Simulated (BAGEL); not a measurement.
# C4H6 (methylenecyclopropane): B3LYP/def2-SVP (density fitting with cc-pvqz-jkfit)

Aim: the energy change on altering one bond length of C4H6 (methylenecyclopropane) at B3LYP/def2-SVP (density fitting with cc-pvqz-jkfit), from 2 runs. 

The calculation is run with BAGEL 1.2.2.

2 further runs of the same task are left out: 2 set aside as unsound or not needed. Runs told in other sessions of the task aren't counted.

**What was measured.**

NIST CCCBDB quotes, for the gas: dipole moment 0.4 D.

The results are compared with them further down.

### Step 1. The structure to begin with

The species is C4H6 (10 atoms), meant as a singlet with charge 0. SMILES: `C=C1CC1`. The shape is that of a PBE0-D4/def2-TZVP optimisation.

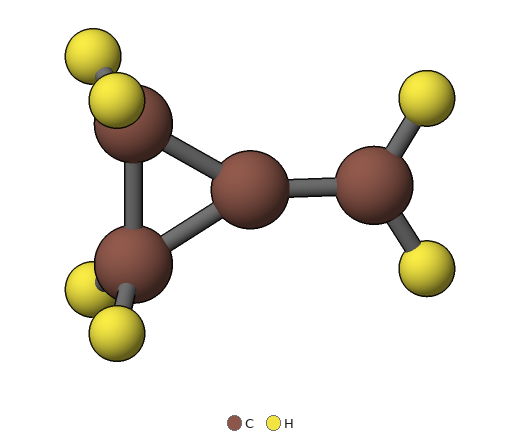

Viewed from a chosen angle; carbon brown, hydrogen yellow.

### Step 2. A single-point energy at B3LYP/def2-SVP (density fitting with cc-pvqz-jkfit)

Contents of input.json:

```json
{ "bagel" : [

{
  "title" : "molecule",
  "basis" : "svp",
  "df_basis" : "cc-pvqz-jkfit",
  "angstrom" : true,
  "geometry" : [
    { "atom" : "C", "xyz" : [      -1.246550,       0.749310,      -0.827290 ] },
    { "atom" : "C", "xyz" : [      -0.267200,       0.160900,      -0.177320 ] },
    { "atom" : "C", "xyz" : [       0.559730,      -1.024530,       0.014480 ] },
    { "atom" : "C", "xyz" : [       0.756050,       0.233700,       0.858730 ] },
    { "atom" : "H", "xyz" : [      -1.784520,       0.237140,      -1.617880 ] },
    { "atom" : "H", "xyz" : [      -1.546990,       1.765000,      -0.593050 ] },
    { "atom" : "H", "xyz" : [       0.122140,      -1.892780,       0.496620 ] },
    { "atom" : "H", "xyz" : [       1.316520,      -1.257730,      -0.727620 ] },
    { "atom" : "H", "xyz" : [       1.642590,       0.831980,       0.674530 ] },
    { "atom" : "H", "xyz" : [       0.448240,       0.197000,       1.898790 ] }
  ]
},

{ "title" : "ks", "xc_func" : "b3lyp" },

{ "title" : "print", "file" : "orbitals.molden", "orbitals" : true }

]}
```

Started as:

```
$ BAGEL_NUM_THREADS=1 BAGEL input.json > input.out
```

The program printed:

```text
* using 1 threads per process

  ===============================================================
  ===============================================================

  *** Geometry ***

  { "atom" : "C", "xyz" : [     -2.355638,      1.415991,     -1.563352 ] },
  { "atom" : "C", "xyz" : [     -0.504935,      0.304057,     -0.335086 ] },
  { "atom" : "C", "xyz" : [      1.057736,     -1.936081,      0.027363 ] },
  { "atom" : "C", "xyz" : [      1.428727,      0.441629,      1.622765 ] },
  { "atom" : "H", "xyz" : [     -3.372254,      0.448130,     -3.057350 ] },
  { "atom" : "H", "xyz" : [     -2.923387,      3.335367,     -1.120702 ] },
  { "atom" : "H", "xyz" : [      0.230811,     -3.576836,      0.938476 ] },
  { "atom" : "H", "xyz" : [      2.487862,     -2.376765,     -1.375003 ] },
  { "atom" : "H", "xyz" : [      3.104045,      1.572214,      1.274677 ] },
  { "atom" : "H", "xyz" : [      0.847051,      0.372276,      3.588193 ] },

  Number of auxiliary basis functions:      730

  Since a DF basis is specified, we compute 2- and 3-index integrals:
    o Being stored without compression. Storage requirement is 0.043 GB

  Number of basis functions:       86
  Number of electrons      :       30

    * METHOD: MOLECULE                             0.58

  *** Kohn-Sham DFT ***

    * Removing 18942 points whose weight is below 1.00e-10
    * Grid points: 130118

  === Nuclear Repulsion ===
   109.8413280263

       - DIIS with orbital gradients will be used.

  === KS iteration (b3lyp / svp) ===
      0       -122.76468208          0.15473267           0.41
      1       -125.76842580          0.14975250           0.41
      2       -123.15747033          0.16254586           0.41
      3       -153.68150017          0.07178166           0.42
      4       -155.58071747          0.02475676           0.41
      5       -155.78972637          0.01185450           0.42
      6       -155.83471846          0.00620565           0.42
      7       -155.84796108          0.00289315           0.42
      8       -155.85132948          0.00047461           0.42
      9       -155.85137806          0.00033237           0.42
     10       -155.85142896          0.00000833           0.42
     11       -155.85142899          0.00000110           0.42
     12       -155.85142899          0.00000067           0.43
     13       -155.85142899          0.00000034           0.42
     14       -155.85142899          0.00000006           0.42
     15       -155.85142899          0.00000001           0.43
     16       -155.85142899          0.00000001           0.45
    * SCF iteration converged.

    * Permanent dipole moment:
           (   -0.113762,     0.068439,    -0.075598) a.u.

    * METHOD: KS                                   7.98

    * METHOD: PRINT                                0.02

  ===============================================================
```

It took 8.7 s on 1 thread of Arm Neoverse V1, shared host; peak memory 0.51 GiB.

### Step 3. The distorted shape at the same level

Contents of input.json:

```json
{ "bagel": [

{
  "title": "molecule",
  "basis": "svp",
  "df_basis": "cc-pvqz-jkfit",
  "angstrom": true,
  "geometry": [
    { "atom": "C", "xyz": [      -1.115291,       1.009748,      -0.971912 ] },
    { "atom": "C", "xyz": [      -0.135941,       0.421338,      -0.321942 ] },
    { "atom": "C", "xyz": [       0.690989,      -0.764092,      -0.130142 ] },
    { "atom": "C", "xyz": [       0.887309,       0.494138,       0.714108 ] },
    { "atom": "H", "xyz": [      -1.653261,       0.497578,      -1.762502 ] },
    { "atom": "H", "xyz": [      -1.415731,       2.025438,      -0.737672 ] },
    { "atom": "H", "xyz": [       0.122140,      -1.892780,       0.496620 ] },
    { "atom": "H", "xyz": [       1.447779,      -0.997292,      -0.872242 ] },
    { "atom": "H", "xyz": [       1.773849,       1.092418,       0.529908 ] },
    { "atom": "H", "xyz": [       0.579499,       0.457438,       1.754168 ] }
  ]
},

{ "title": "ks", "xc_func": "b3lyp" },

{ "title": "print", "file": "orbitals.molden", "orbitals": true }

]}
```

Started as:

```
$ BAGEL_NUM_THREADS=1 BAGEL input.json > input.out
```

The program printed:

```text
* using 1 threads per process

  ===============================================================
  ===============================================================

  *** Geometry ***

  { "atom" : "C", "xyz" : [     -2.107595,      1.908147,     -1.836647 ] },
  { "atom" : "C", "xyz" : [     -0.256891,      0.796213,     -0.608382 ] },
  { "atom" : "C", "xyz" : [      1.305780,     -1.443925,     -0.245933 ] },
  { "atom" : "C", "xyz" : [      1.676771,      0.933785,      1.349469 ] },
  { "atom" : "H", "xyz" : [     -3.124211,      0.940286,     -3.330646 ] },
  { "atom" : "H", "xyz" : [     -2.675344,      3.827523,     -1.393998 ] },
  { "atom" : "H", "xyz" : [      0.230811,     -3.576836,      0.938476 ] },
  { "atom" : "H", "xyz" : [      2.735906,     -1.884609,     -1.648298 ] },
  { "atom" : "H", "xyz" : [      3.352089,      2.064371,      1.001381 ] },
  { "atom" : "H", "xyz" : [      1.095094,      0.864433,      3.314897 ] },

  Number of auxiliary basis functions:      730

  Since a DF basis is specified, we compute 2- and 3-index integrals:
    o Being stored without compression. Storage requirement is 0.043 GB

  Number of basis functions:       86
  Number of electrons      :       30

    * METHOD: MOLECULE                             0.56

  *** Kohn-Sham DFT ***

    * Removing 18562 points whose weight is below 1.00e-10
    * Grid points: 130498

  === Nuclear Repulsion ===
   108.7146921155

       - DIIS with orbital gradients will be used.

  === KS iteration (b3lyp / svp) ===
      0       -122.64756066          0.15352860           0.40
      1       -125.68765476          0.14544574           0.39
      2       -122.59014147          0.16013793           0.40
      3       -153.54950144          0.07244424           0.40
      4       -155.51875329          0.02494128           0.39
      5       -155.75521245          0.01170740           0.40
      6       -155.81363366          0.00247533           0.40
      7       -155.81603931          0.00094034           0.40
      8       -155.81590132          0.00112139           0.40
      9       -155.81642535          0.00011375           0.40
     10       -155.81643055          0.00003706           0.39
     11       -155.81643116          0.00000941           0.40
     12       -155.81643118          0.00000628           0.39
     13       -155.81643120          0.00000175           0.40
     14       -155.81643120          0.00000050           0.40
     15       -155.81643120          0.00000011           0.40
     16       -155.81643120          0.00000004           0.41
     17       -155.81643120          0.00000002           0.41
     18       -155.81643120          0.00000000           0.42
    * SCF iteration converged.

    * Permanent dipole moment:
           (   -0.117089,    -0.043279,    -0.041542) a.u.

    * METHOD: KS                                   8.36

    * METHOD: PRINT                                0.02

  ===============================================================
```

Wall time 9.3 s (1 thread of Arm Neoverse V1, shared host); peak memory 0.51 GiB.

### Step 4. What came out

At B3LYP/def2-SVP (density fitting with cc-pvqz-jkfit):

| quantity | value |
| --- | --- |
| first shape: total energy | -155.85143 Eh |
| first shape: dipole moment | 0.39 D |
| first shape: HOMO energy | -7.11 eV |
| first shape: LUMO energy | 0.13 eV |
| first shape: HOMO–LUMO gap | 7.24 eV |
| distorted shape: total energy | -155.81643 Eh |
| distorted shape: dipole moment | 0.33 D |
| distorted shape: HOMO energy | -7.14 eV |
| distorted shape: LUMO energy | -0.35 eV |
| distorted shape: HOMO–LUMO gap | 6.78 eV |
| energy change with the C3–H7 bond stretched from 1.085 to 1.411 Å | 0.952 eV |

In words: With the C3–H7 bond stretched from 1.085 to 1.411 Å the energy rises by 0.95 eV (22.0 kcal/mol). The first shape isn't relaxed at this level, so the change isn't measured from a minimum. The measured dipole moment is 0.40 D (NIST CCCBDB); the computed value is 0.01 D (2.9 %) too low.
